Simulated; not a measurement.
## Molecular dynamics of C$_{4}$H$_{4}$F$_{2}$ (part 1 of 2)

- system: C$_{4}$H$_{4}$F$_{2}$, SMILES FC1=CC(F)C1
- method: RKS r2SCAN-d3bj/6-31G*

The geometry comes from this level: PBE0-D4/def2-TZVP. Figures and captions count atoms from 1; the log counts them from 0 in places.

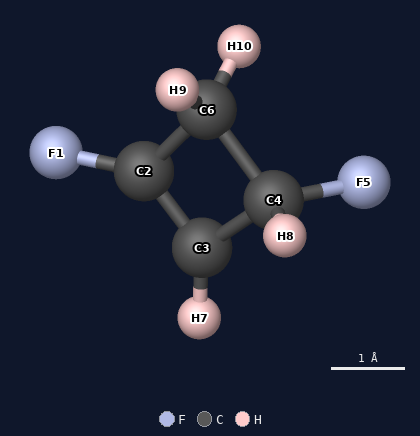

*The structure as given in the input (ball-and-stick view, seen at a tilt; atoms are numbered from 1 in the order of the input).*

Bond lengths as drawn: C–C 1.33 to 1.56 Å, C–F 1.32 to 1.38 Å and C–H 1.08 to 1.09 Å.

Input
```yaml
crystal:
  periodic: [false, false, false]
  atoms:
    - {symbol: F, position_ang: [-1.390305, 0.159551, -1.942733]}
    - {symbol: C, position_ang: [-0.541078, 0.103794, -0.938172]}
    - {symbol: C, position_ang: [0.786508, 0.104708, -0.868348]}
    - {symbol: C, position_ang: [0.715450, -0.134037, 0.613293]}
    - {symbol: F, position_ang: [1.267182, 0.852583, 1.402915]}
    - {symbol: C, position_ang: [-0.835222, -0.067896, 0.514418]}
    - {symbol: H, position_ang: [1.603046, 0.184272, -1.570013]}
    - {symbol: H, position_ang: [1.109099, -1.090667, 0.966176]}
    - {symbol: H, position_ang: [-1.381427, -0.968400, 0.804654]}
    - {symbol: H, position_ang: [-1.250052, 0.804891, 1.020909]}
basis:
  gaussian: {orbitals: "6-31G*"}
hamiltonian: {xc: {name: r2SCAN}, dispersion: d3bj}
md: {timestep: 1 fs, n_steps: 30, ensemble: nvt_langevin, temperature: 1500, initial_velocities: maxwell_boltzmann, friction: 0.01, seed: 515}
```

Command:
```bash
dft run in.yaml --threads 4 --pin off --events-out ev --progress --plain --max-ram 10444MiB
```

The program's output
```
Warning: the engine holds no damping parameters fitted to this dispersion correction and functional, so the run takes those fitted to r2scan beside the three-body term, which d3bj leaves out (hamiltonian.dispersion, under Limitations)
Functional definition: r2SCAN
  name "r2SCAN"
  cite "Furness, Kaplan, Ning, Perdew & Sun, J. Phys. Chem. Lett. 11, 8208 (2020) doi:10.1021/acs.jpclett.0c02405"
  cite "Furness, Kaplan, Ning, Perdew & Sun, J. Phys. Chem. Lett. 11, 9248 (2020) doi:10.1021/acs.jpclett.0c03077"
  parent r2scan
  parameter k0 = 0.174
  parameter k1 = 0.065
  parameter a1 = 4.9479
  exchange = r2scan_x(k0 = k0, k1 = k1, a1 = a1)
  correlation = r2scan_c
1084 factors; their error is unknown
mean field evaluation 1: about -9635.1484 eV, gradient 4.7e1 eV
mean field evaluation 2: about -9631.6129 eV, gradient 5.9e1 eV
mean field evaluation 4: about -9640.0899 eV, gradient 3.2e0 eV
mean field evaluation 8: about -9640.1208 eV, gradient 2.0e-1 eV
mean field evaluation 16: about -9640.0094 eV, gradient 2.0e-3 eV
mean field -9640.00938904 eV, -354.2638108141 hartree, gradient 5.4e-5 eV, S^2 0.000000; 0 other end points of the search recorded, 0 dependent functions left out
the calculation of the forces begins
reference -9640.00939443 eV, -354.2638110122 hartree; 23, 23 occupied and 75, 75 virtual orbitals, 1084 factors
md step     0: t =     0.00 fs  T =  1350.0 K  F+E_penalty+E_count = -9640.05830903 eV  E_kin = 1.745010 eV  (30 SCF iters)
these checks for a lower state are left out or cut short: starts, cluster_reference, orbital_swaps, neighbouring_geometries, increment
1084 factors; their error is unknown
mean field -9639.88334604 eV, -354.2591788194 hartree, gradient 2.7e-5 eV, S^2 0.000000; 0 other end points of the search recorded, 0 dependent functions left out
the calculation of the forces begins
reference -9639.88335144 eV, -354.2591790178 hartree; 23, 23 occupied and 75, 75 virtual orbitals, 1084 factors
md step     1: t =     1.00 fs  T =  1144.3 K  F+E_penalty+E_count = -9639.93229910 eV  E_kin = 1.479095 eV  (31 SCF iters, 3 dispersion substeps)
[... from here on the SCF iterations and repeated set-up lines of each step are left out, up to the last step ...]
md step     2: t =     2.00 fs  T =  1039.6 K  F+E_penalty+E_count = -9639.69035040 eV  E_kin = 1.343835 eV  (31 SCF iters, 3 dispersion substeps)
md step     3: t =     3.00 fs  T =   952.7 K  F+E_penalty+E_count = -9639.49788932 eV  E_kin = 1.231523 eV  (31 SCF iters, 3 dispersion substeps)
md step     4: t =     4.00 fs  T =   824.3 K  F+E_penalty+E_count = -9639.33735319 eV  E_kin = 1.065439 eV  (31 SCF iters, 3 dispersion substeps)
md step     5: t =     5.00 fs  T =   631.0 K  F+E_penalty+E_count = -9639.13760735 eV  E_kin = 0.815606 eV  (31 SCF iters, 3 dispersion substeps)
md step     6: t =     6.00 fs  T =   491.5 K  F+E_penalty+E_count = -9638.93381492 eV  E_kin = 0.635350 eV  (31 SCF iters, 3 dispersion substeps)
md step     7: t =     7.00 fs  T =   405.5 K  F+E_penalty+E_count = -9638.81528870 eV  E_kin = 0.524196 eV  (31 SCF iters, 3 dispersion substeps)
md step     8: t =     8.00 fs  T =   422.0 K  F+E_penalty+E_count = -9638.84260847 eV  E_kin = 0.545504 eV  (31 SCF iters, 3 dispersion substeps)
md step     9: t =     9.00 fs  T =   498.2 K  F+E_penalty+E_count = -9638.97739008 eV  E_kin = 0.643917 eV  (31 SCF iters, 3 dispersion substeps)
md step    10: t =    10.00 fs  T =   663.8 K  F+E_penalty+E_count = -9639.13528956 eV  E_kin = 0.857995 eV  (31 SCF iters, 3 dispersion substeps)
md step    11: t =    11.00 fs  T =   830.6 K  F+E_penalty+E_count = -9639.26607625 eV  E_kin = 1.073687 eV  (31 SCF iters, 3 dispersion substeps)
md step    12: t =    12.00 fs  T =   830.0 K  F+E_penalty+E_count = -9639.34617098 eV  E_kin = 1.072888 eV  (31 SCF iters, 3 dispersion substeps)
md step    13: t =    13.00 fs  T =   852.2 K  F+E_penalty+E_count = -9639.39595716 eV  E_kin = 1.101611 eV  (31 SCF iters, 3 dispersion substeps)
md step    14: t =    14.00 fs  T =   873.2 K  F+E_penalty+E_count = -9639.43837609 eV  E_kin = 1.128667 eV  (32 SCF iters, 3 dispersion substeps)
md step    15: t =    15.00 fs  T =   912.1 K  F+E_penalty+E_count = -9639.44172137 eV  E_kin = 1.179002 eV  (32 SCF iters, 3 dispersion substeps)
md step    16: t =    16.00 fs  T =   865.4 K  F+E_penalty+E_count = -9639.34745246 eV  E_kin = 1.118651 eV  (33 SCF iters, 3 dispersion substeps)
md step    17: t =    17.00 fs  T =   733.6 K  F+E_penalty+E_count = -9639.22486265 eV  E_kin = 0.948294 eV  (32 SCF iters, 3 dispersion substeps)
md step    18: t =    18.00 fs  T =   683.9 K  F+E_penalty+E_count = -9639.17547216 eV  E_kin = 0.884027 eV  (32 SCF iters, 3 dispersion substeps)
md step    19: t =    19.00 fs  T =   776.1 K  F+E_penalty+E_count = -9639.21353806 eV  E_kin = 1.003174 eV  (52 SCF iters, 3 dispersion substeps)
md step    20: t =    20.00 fs  T =   780.8 K  F+E_penalty+E_count = -9639.21887169 eV  E_kin = 1.009281 eV  (32 SCF iters, 3 dispersion substeps)
md step    21: t =    21.00 fs  T =   692.8 K  F+E_penalty+E_count = -9639.12427396 eV  E_kin = 0.895511 eV  (32 SCF iters, 3 dispersion substeps)
md step    22: t =    22.00 fs  T =   533.2 K  F+E_penalty+E_count = -9638.99196824 eV  E_kin = 0.689278 eV  (33 SCF iters, 3 dispersion substeps)
md step    23: t =    23.00 fs  T =   486.1 K  F+E_penalty+E_count = -9638.99002388 eV  E_kin = 0.628344 eV  (32 SCF iters, 3 dispersion substeps)
md step    24: t =    24.00 fs  T =   549.0 K  F+E_penalty+E_count = -9639.12484036 eV  E_kin = 0.709621 eV  (31 SCF iters, 3 dispersion substeps)
md step    25: t =    25.00 fs  T =   696.4 K  F+E_penalty+E_count = -9639.29199703 eV  E_kin = 0.900184 eV  (32 SCF iters, 3 dispersion substeps)
md step    26: t =    26.00 fs  T =   735.5 K  F+E_penalty+E_count = -9639.36672947 eV  E_kin = 0.950693 eV  (30 SCF iters, 3 dispersion substeps)
md step    27: t =    27.00 fs  T =   707.2 K  F+E_penalty+E_count = -9639.36655046 eV  E_kin = 0.914077 eV  (31 SCF iters, 3 dispersion substeps)
md step    28: t =    28.00 fs  T =   783.9 K  F+E_penalty+E_count = -9639.38728698 eV  E_kin = 1.013272 eV  (30 SCF iters, 3 dispersion substeps)
md step    29: t =    29.00 fs  T =   792.9 K  F+E_penalty+E_count = -9639.46334574 eV  E_kin = 1.024852 eV  (30 SCF iters, 3 dispersion substeps)
these checks for a lower state are left out or cut short: starts, cluster_reference, orbital_swaps, neighbouring_geometries, increment
1084 factors; their error is unknown
mean field evaluation 256: about -9639.4559 eV, gradient 6.0e-3 eV
mean field -9639.45593873 eV, -354.2434718903 hartree, gradient 1.8e-5 eV, S^2 0.000000; 0 other end points of the search recorded, 0 dependent functions left out
the calculation of the forces begins
reference -9639.45594414 eV, -354.2434720893 hartree; 23, 23 occupied and 75, 75 virtual orbitals, 1084 factors
1084 factors; their error is unknown
mean field -9639.45593873 eV, -354.2434718903 hartree, gradient 2.4e-5 eV, S^2 0.000000; 1 other end points of the search recorded, 0 dependent functions left out
the calculation of the forces begins
reference -9639.45594414 eV, -354.2434720893 hartree; 23, 23 occupied and 75, 75 virtual orbitals, 1084 factors
md step    30: t =    30.00 fs  T =   791.8 K  F+E_penalty+E_count = -9639.50511378 eV  E_kin = 1.023461 eV  (50 SCF iters, 3 dispersion substeps)
```

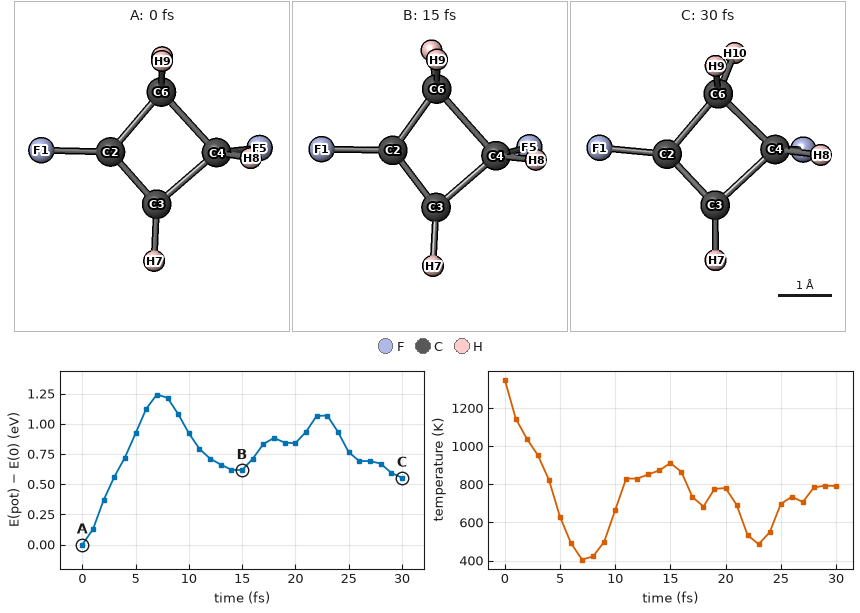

*Frames of the molecular dynamics (ball-and-stick, seen on its broad side) above the curves, on which the letters mark them.*

The trajectory kept here has 31 frames over 30 fs. The temperature starts at 1350 K, ranges from 406 to 1350 K and averages 720 K over the second half. The potential energy ends 0.553 eV above its first value. After an unweighted best fit of the last frame on the first, the root-mean-square displacement is 0.20 Å, and F5 has moved furthest (0.34 Å).

```
Total energy: -9639.50511919 eV, -354.2452792391 hartree
Atom 0 at    -1.266493     0.438665    -1.874455 Å, force    -0.832135     0.512502    -1.761232 eV/Å
Atom 1 at    -0.433544     0.184994    -0.927031 Å, force    -0.372981    -0.529916     2.418059 eV/Å
Atom 2 at     0.872054    -0.001700    -0.771806 Å, force     0.330959    -0.102697     0.974419 eV/Å
Atom 3 at     0.674358    -0.186106     0.755083 Å, force     2.351585    -0.103541    -1.213502 eV/Å
Atom 4 at     1.132131     1.028646     1.348353 Å, force    -0.468161    -0.909131     0.304826 eV/Å
Atom 5 at    -0.820338    -0.153756     0.494987 Å, force    -0.981481    -1.643824     1.349970 eV/Å
Atom 6 at     1.742738     0.184517    -1.352887 Å, force     0.683691    -0.054651    -0.554974 eV/Å
Atom 7 at     1.177536    -1.050080     1.295156 Å, force    -0.674907     0.936073    -0.595089 eV/Å
Atom 8 at    -1.390876    -1.137872     0.639206 Å, force     0.804784     0.981209    -0.313194 eV/Å
Atom 9 at    -1.187399     0.497633     1.285499 Å, force    -0.841353     0.913977    -0.609283 eV/Å
Dipole moment:    -0.066022    -0.285426    -0.025217 e Å
```

Trajectory as extended XYZ (Å, eV, eV/Å), 31 frames, from step=0 to step=30
```
10
Properties=species:S:1:pos:R:3:forces:R:3 step=0 time_fs=0.0 energy=-9640.05831 temperature=1350.0
F    -1.3903    0.1596   -1.9427   -0.4370   0.0248  -0.4935
C    -0.5411    0.1038   -0.9382   -0.1598   0.0014   0.1430
C     0.7865    0.1047   -0.8683    0.5066   0.0005  -0.0884
C     0.7155   -0.1340    0.6133    0.1246  -0.1185   0.0137
F     1.2672    0.8526    1.4029    0.1449   0.2916   0.2388
C    -0.8352   -0.0679    0.5144   -0.1808  -0.0307   0.1016
H     1.6030    0.1843   -1.5700    0.1393   0.0177  -0.1148
H     1.1091   -1.0907    0.9662    0.0280  -0.1700   0.0357
H    -1.3814   -0.9684    0.8047   -0.1168  -0.1389   0.0574
H    -1.2501    0.8049    1.0209   -0.0491   0.1222   0.1064
10
Properties=species:S:1:pos:R:3:forces:R:3 step=1 time_fs=1.0 energy=-9639.93230 temperature=1144.3
F    -1.3808    0.1663   -1.9292   -0.9162   0.0231  -1.1666
C    -0.5331    0.0949   -0.9459   -0.4971   0.2750   1.1174
C     0.7836    0.1068   -0.8719    0.6820  -0.1994   0.3102
C     0.7140   -0.1423    0.6099    0.5339  -0.0670   0.1693
F     1.2614    0.8534    1.3967    0.1289   0.3794   0.2444
C    -0.8468   -0.0650    0.5235    0.7645   1.5003  -0.6989
H     1.5939    0.1413   -1.5652    0.5026   0.0879  -0.4307
H     1.1988   -1.0807    0.9444   -0.5637   0.0619  -0.0378
H    -1.3661   -0.9458    0.7454   -1.0236  -1.5648   0.6614
H    -1.3036    0.8204    1.0219    0.3886  -0.4965  -0.1688
10
Properties=species:S:1:pos:R:3:forces:R:3 step=2 time_fs=2.0 energy=-9639.69035 temperature=1039.6
F    -1.3713    0.1740   -1.9159   -1.3997   0.0336  -1.8173
C    -0.5252    0.0867   -0.9519   -0.7849   0.5349   1.9766
C     0.7820    0.1077   -0.8752    1.0578  -0.3632   0.5628
C     0.7143   -0.1498    0.6079    0.9876  -0.1848   0.3003
F     1.2558    0.8541    1.3904    0.1185   0.4832   0.2729
C    -0.8589   -0.0618    0.5321    1.5585   2.2901  -1.3682
H     1.5910    0.1042   -1.5641    0.6386   0.1197  -0.5527
H     1.2820   -1.0739    0.9282   -1.1928   0.3861  -0.1409
H    -1.3599   -0.9381    0.6904   -1.6264  -2.5341   0.9917
H    -1.3514    0.8250    1.0164    0.6429  -0.7655  -0.2252
10
Properties=species:S:1:pos:R:3:forces:R:3 step=3 time_fs=3.0 energy=-9639.49789 temperature=952.7
F    -1.3611    0.1831   -1.9043   -1.8068   0.0551  -2.3522
C    -0.5163    0.0800   -0.9555   -1.1494   0.7582   2.6345
C     0.7817    0.1075   -0.8770    1.8387  -0.5419   0.5150
C     0.7167   -0.1585    0.6066    1.3407  -0.1615   0.4130
F     1.2494    0.8547    1.3843    0.1277   0.5853   0.3119
C    -0.8699   -0.0563    0.5406    1.6579   1.2442  -1.8700
H     1.5989    0.0680   -1.5674    0.3957   0.1544  -0.3662
H     1.3549   -1.0649    0.9182   -1.7201   0.5643  -0.2122
H    -1.3680   -0.9567    0.6442   -1.3703  -2.0300   0.9752
H    -1.3939    0.8155    1.0017    0.6860  -0.6282  -0.0490
10
Properties=species:S:1:pos:R:3:forces:R:3 step=4 time_fs=4.0 energy=-9639.33735 temperature=824.3
F    -1.3499    0.1937   -1.8941   -2.1880   0.0949  -2.8134
C    -0.5084    0.0755   -0.9565   -1.3779   0.9113   3.1270
C     0.7833    0.1073   -0.8784    2.7194  -0.7576   0.3129
C     0.7195   -0.1692    0.6049    1.5040   0.1521   0.4884
F     1.2424    0.8544    1.3789    0.1490   0.6738   0.3520
C    -0.8789   -0.0498    0.5490    1.3107  -0.9932  -2.3641
H     1.6192    0.0369   -1.5712   -0.1231   0.2204   0.0084
H     1.4081   -1.0482    0.9115   -2.0060   0.4553  -0.2123
H    -1.3871   -0.9974    0.6112   -0.5649  -0.4941   0.8714
H    -1.4293    0.7981    0.9865    0.5769  -0.2628   0.2297
10
Properties=species:S:1:pos:R:3:forces:R:3 step=5 time_fs=5.0 energy=-9639.13761 temperature=631.0
F    -1.3389    0.2047   -1.8850   -2.5388   0.1412  -3.1956
C    -0.5029    0.0730   -0.9544   -1.3449   0.9906   3.4429
C     0.7865    0.1077   -0.8798    3.2343  -0.9830   0.2612
C     0.7220   -0.1785    0.6057    1.4212   0.6356   0.3515
F     1.2354    0.8528    1.3744    0.1983   0.8168   0.4480
C    -0.8860   -0.0438    0.5550    1.1546  -3.1735  -2.8758
H     1.6398    0.0056   -1.5706   -0.5409   0.3118   0.2663
H     1.4393   -1.0229    0.9031   -2.0197   0.0708  -0.1024
H    -1.4072   -1.0437    0.5907    0.1383   0.9088   0.8155
H    -1.4553    0.7764    0.9691    0.2975   0.2808   0.5884
10
Properties=species:S:1:pos:R:3:forces:R:3 step=6 time_fs=6.0 energy=-9638.93382 temperature=491.5
F    -1.3294    0.2164   -1.8784   -2.7724   0.1823  -3.4274
C    -0.4991    0.0718   -0.9506   -1.1952   1.0158   3.5722
C     0.7908    0.1077   -0.8808    3.3967  -1.2095   0.3447
C     0.7246   -0.1879    0.6076    1.1232   1.2560   0.1326
F     1.2287    0.8522    1.3717    0.2384   0.8809   0.5153
C    -0.8906   -0.0408    0.5574    1.1868  -4.7294  -3.2714
H     1.6540   -0.0290   -1.5659   -0.7638   0.4154   0.3646
H     1.4506   -1.0005    0.8953   -1.8033  -0.4270   0.0768
H    -1.4268   -1.0832    0.5785    0.5992   1.8067   0.7700
H    -1.4774    0.7542    0.9507   -0.0097   0.8088   0.9226
10
Properties=species:S:1:pos:R:3:forces:R:3 step=7 time_fs=7.0 energy=-9638.81529 temperature=405.5
F    -1.3218    0.2288   -1.8751   -2.8583   0.2199  -3.4923
C    -0.4969    0.0721   -0.9460   -1.0001   0.9712   3.5324
C     0.7957    0.1064   -0.8813    3.1913  -1.3927   0.5489
C     0.7278   -0.1976    0.6089    0.6101   1.9949  -0.0524
F     1.2216    0.8535    1.3697    0.2660   0.8427   0.5259
C    -0.8940   -0.0422    0.5573    1.1389  -5.3848  -3.3813
H     1.6598   -0.0597   -1.5565   -0.7517   0.4885   0.2875
H     1.4447   -0.9843    0.8941   -1.3837  -0.9920   0.2816
H    -1.4475   -1.1064    0.5795    0.8844   2.2135   0.6729
H    -1.5009    0.7371    0.9350   -0.0969   1.0388   1.0769
10
Properties=species:S:1:pos:R:3:forces:R:3 step=8 time_fs=8.0 energy=-9638.84261 temperature=422.0
F    -1.3162    0.2407   -1.8742   -2.7220   0.2308  -3.3086
C    -0.4946    0.0737   -0.9387   -0.9533   0.8853   3.1991
C     0.8017    0.1027   -0.8817    2.6468  -1.4699   0.9257
C     0.7325   -0.2051    0.6102   -0.0143   2.6385  -0.2147
F     1.2140    0.8567    1.3676    0.3035   0.7746   0.5165
C    -0.8977   -0.0487    0.5552    0.9595  -5.1300  -3.1178
H     1.6560   -0.0831   -1.5439   -0.4619   0.4926   0.0144
H     1.4299   -0.9758    0.8999   -0.8883  -1.5132   0.4794
H    -1.4646   -1.1077    0.5969    1.0133   2.1906   0.5040
H    -1.5226    0.7282    0.9285    0.1166   0.9007   1.0021
10
Properties=species:S:1:pos:R:3:forces:R:3 step=9 time_fs=9.0 energy=-9638.97739 temperature=498.2
F    -1.3128    0.2506   -1.8743   -2.4615   0.2258  -2.9790
C    -0.4927    0.0779   -0.9288   -0.7923   0.7668   2.6542
C     0.8103    0.0970   -0.8825    1.6510  -1.4268   1.4478
C     0.7402   -0.2106    0.6111   -0.6393   3.1097  -0.3360
F     1.2066    0.8613    1.3660    0.3584   0.6392   0.4841
C    -0.9016   -0.0580    0.5509    0.7586  -4.1783  -2.5635
H     1.6469   -0.1014   -1.5317    0.0537   0.4187  -0.4182
H     1.4093   -0.9801    0.9088   -0.4408  -1.8573   0.6510
H    -1.4718   -1.0902    0.6231    0.9620   1.8075   0.3068
H    -1.5424    0.7266    0.9323    0.5502   0.4948   0.7529
```

Timing: a run of the calculation behind this (10 atoms in its input) took 50 s (wall time) on 4 threads of Arm Neoverse V2. The host was shared, so the time is rough. The program was a development build.
